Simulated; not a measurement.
# Ta_i (6-fold void) in KTaO3 (Pm-3m), charge +2, part 3 of 3

Wanted: the geometry of Ta_i (6-fold void) at charge +2 in KTaO3 (Pm-3m), and the states that it brings. We take a cell of 40 host atoms with 1 Ta put in.

Plane-wave PAW DFT, LDA, PBEsol and r2SCAN; relaxation and single points of a defect supercell at fixed charge in a uniform background.

So far. Step 3 (Single point): Under LDA at the first k-point of a 2×2×2 shifted mesh, the highest filled state is spin up, spread over 9 of 41 atoms, and the lowest empty one, 0.21 eV above it, is spin down, spread over 20 of 41 atoms. Step 4 (Levels and charges at this geometry, PBEsol): Under PBEsol at one point at (¼, ¼, ¼), the highest filled state is spin up, spread over 8 of 41 atoms, and the lowest empty one, 0.28 eV above it, is spin down, spread over 20 of 41 atoms.

### Step 5. Single point, r2SCAN

Level of this step: plane-wave PAW DFT, r2SCAN; single point of a charged defect supercell on the structure relaxed with LDA.

r2SCAN on the same structure is run to see how far the result rests on the functional, though not on the errors that semilocal functionals share. This run also reports how far each state near the gap is spread, and the spin density at the nuclei.

qp2_M1.r2scan/input.yaml reads:

```yaml
crystal:
  checkpoint: "../qp2_M1.relax.run"
  host: checkpoint
total_charge: 2
basis:
  ecutwfc: 500
  xc_grid: 2
hamiltonian:
  xc: r2scan
kpoints:
  mp_grid: { grid: [1, 1, 1], shift: [0.25, 0.25, 0.25] }
magnetization:
  spin_polarized: true
  initial_magnetization: 1
  spin_locking: { lock_magnetization: hard }
scf:
  occupations: { method: fermi_dirac, width: 0.01 }
  max_iter: 100
output:
  forces: true
  eigenvalues: true
  charged_corrections:
    epsilon: 5.45
    static_epsilon: 231.95
    defect_position: [0.25, 0.25, 1.0]
  eigenstates: { localisation: true }
  populations: true
  efg: {}
  band_densities: [{ bands: [v1, v1] }, { bands: [c1, c1] }]
  write_density: true
  write_potential: true
  volumetric_format: npy
checkpoint:
  write: "../qp2_M1.r2scan.run"
  compress: false
  write_wavefunctions: false
  write_every: 100000
```

Launch:

```sh
dft run input.yaml --threads 4 --pin off --max-ram 6594MiB --backend cpu --events-out ev --progress --plain --runs-dir out
```

Numbers of over 12 decimals in the logs are rounded to 6 here.

The program printed:

```text
[...]
Warning: This run holds its total moment fixed (magnetization.spin_locking.lock_magnetization: hard) and mixes its density by anderson or broyden (scf.mixing.algorithm, typed or taken by auto). [...]
[...]
Crystal: 41 atoms, lattice volume = 493.780 Å³
Basis set: ecut = 500 eV, 12533 PW (Γ), exchange–correlation on 120×120×120 points (8 copies of the dense FFT grid, shifted against one another)
Bands: 207, of which v1, the nominal top of the filled ones, is band 166 counted from 1 (165 counted from 0)
Symmetry: 1 space group operations
[...]
k-points: 1
[...]
Starting moments: Σ|m| = 1 μB on 1 of 41 sites
[...]
E_corr1          = +1.896905  (monopole, q²α_M/2εL)
[...]
--- Band table (eV) ---
[...]
--- Löwdin populations: 41 sites ---
  site symbol       q [e]    m [muB]
     0      K      8.1082     0.0212
     1     Ta     11.4635     0.0540
     2      O      6.6852     0.0248
     3      O      6.7748     0.0029
     4      O      6.6854     0.0248
     5      K      8.1659     0.0082
  [... 8 atoms left out ...]
    14      O      6.7571     0.0053
  [... 6 atoms left out ...]
    21     Ta     11.2659     0.0322
    22      O      6.7572     0.0052
  [... 8 atoms left out ...]
    31     Ta     11.2025     0.0259
  [... 8 atoms left out ...]
    40     Ta     11.8308     0.6245
  spilling = 0.005005 (of n_electrons = 331.000000)
--- Band densities, each state counted as filled ---
  window                                       electrons  max residual (eV)  cut levels
  bands: [v1, v1]                    1.000000 + 1.000000             3.6e-5           0
  bands: [c1, c1]                    1.000000 + 1.000000             3.4e-5           0
[key lines of the parts left out:]
SCF converged after 17 iterations
Magnetization: 1.0000 μB (166.0000 up, 165.0000 down)
Free energy (F): -115556.582872 eV
Fermi energy:    12.889142 (↑ 12.892506, ↓ 12.535779) eV
```

It took 56 s on 4 threads of Intel Xeon Platinum 8488C (Sapphire Rapids), shared host; peak memory 1.9 GiB.

Under r2SCAN at one point at (¼, ¼, ¼) the largest force component on this structure is 0.55 eV/Å, so it isn't at rest in these settings.

Under r2SCAN at one point at (¼, ¼, ¼), the highest filled state is spin up, spread over 5 of 41 atoms, and the lowest empty one, 0.48 eV above it, is spin up, spread over 13 of 41 atoms.

The largest moments in the atoms' spheres: Ta41 0.25, K1 0.04, K6 0.03, O3 0.02, O5 0.02, Ta2 0.02 μB.

Isotropic hyperfine couplings from the contact spin densities (Fermi contact term with core polarisation, no dipolar part), the largest:

| atom | isotope | distance from the centre (Å) | contact spin density (e/Å³) | A (MHz) |
| --- | --- | --- | --- | --- |
| Ta41 | 181Ta | 0.75 | 13.9 | 1115.1 |
| Ta2 | 181Ta | 2.94 | -0.442 | -35.5 |
| K1 | 39K | 2.77 | 0.966 | 29.9 |
| K6 | 39K | 2.24 | 0.666 | 20.6 |
| Ta7 | 181Ta | 4.70 | -0.229 | -18.4 |

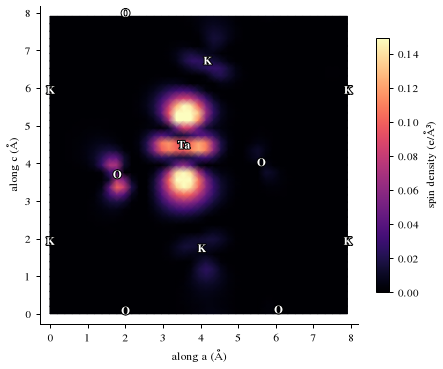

Spin density in the ac plane at fractional y = 0.250, through the centre, with atoms of K and O and Ta within 0.45 Å of it.

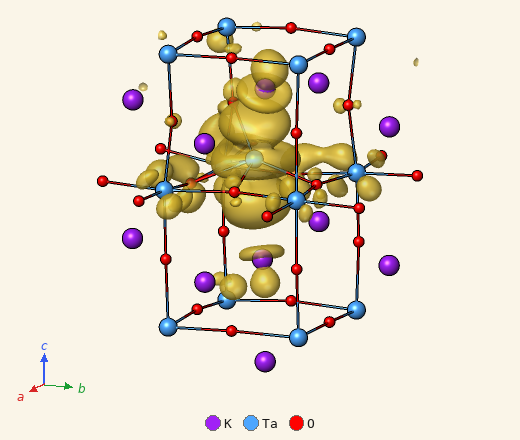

Surface of spin density = 0.0092 e/Å³, which holds about 70 % of the integral of its size. Atoms within 5.5 Å of the centre are drawn.

### Step 6. Summary of results

| Item | Value |
| --- | --- |
| charge | +2 |
| total moment | 1.00 μB, locked in the input |
| energy gained in the first finished relaxation of this state as set up | 7.34 eV, from the start as set up |
| largest displacement from the places given at the start (LDA) | 0.84 Å |
| neighbours of Ta41 (LDA) | O 1.98, O 1.98, O 2.09, O 2.13, O 2.13, K 2.39 Å |
| highest filled state at the first k-point (LDA, 2×2×2 shifted mesh) | spin up, spread over 9 of 41 atoms |
| lowest empty state at the first k-point (LDA, 2×2×2 shifted mesh) | 0.21 eV above it, spin down, spread over 20 of 41 atoms |
| highest filled state at the first k-point (PBEsol, one point at (¼, ¼, ¼)) | spin up, spread over 8 of 41 atoms |
| lowest empty state at the first k-point (PBEsol, one point at (¼, ¼, ¼)) | 0.28 eV above it, spin down, spread over 20 of 41 atoms |
| highest filled state at the first k-point (r2SCAN, one point at (¼, ¼, ¼)) | spin up, spread over 5 of 41 atoms |
| lowest empty state at the first k-point (r2SCAN, one point at (¼, ¼, ¼)) | 0.48 eV above it, spin up, spread over 13 of 41 atoms |

At charge +2 the cell relaxes by 7.34 eV from its start (a figure that depends in part on that start) in its first finished relaxation; after the last one (LDA) atoms stand up to 0.84 Å from the places given at the start; at the first k-point (LDA, 2×2×2 shifted mesh) the highest filled state is spread over 9 of 41 atoms and the lowest empty one lies 0.21 eV above it. The energy fell by 7.336 eV from the randomly displaced start; against the sites as typed, K1 ends farthest off, by 0.84 Å, once the mean shift is taken out. Ta41 ends 0.75 Å from where it was put, so the defect's name tells the start alone. Under LDA at a 2×2×2 shifted mesh the largest force component on this structure is 0.23 eV/Å, so it isn't at rest in these settings. Under PBEsol at one point at (¼, ¼, ¼) the largest force component on this structure is 0.25 eV/Å, so it isn't at rest in these settings. Keep in mind (LDA results): the images are only 7.9 Å apart; the static dielectric constant is over ten times the electronic one, which points to a soft mode and may be far too large; LDA makes the gap too small and tends to spread out bound carriers; spin–orbit coupling, which can matter with heavy atoms, is left out; force components of up to 0.23 eV/Å remain in a run at the final settings.

[Logs are printed without paths, hosts, clocks, repeated set-up lines and the standing remarks that a program may print on its own settings, such as how far it seeks lower states.]

[Hosts, paths, dates, database ids (printed as entryN), source tags and the programs' standing remarks are cut or masked in the printed files.]

[A defect's name tells the site on which it was built; relaxed atoms can leave that site.]

[For some hosts the program warned that the k-mesh of the response run may be too coarse for force constants and the static dielectric constant; such warnings are not shown here.]
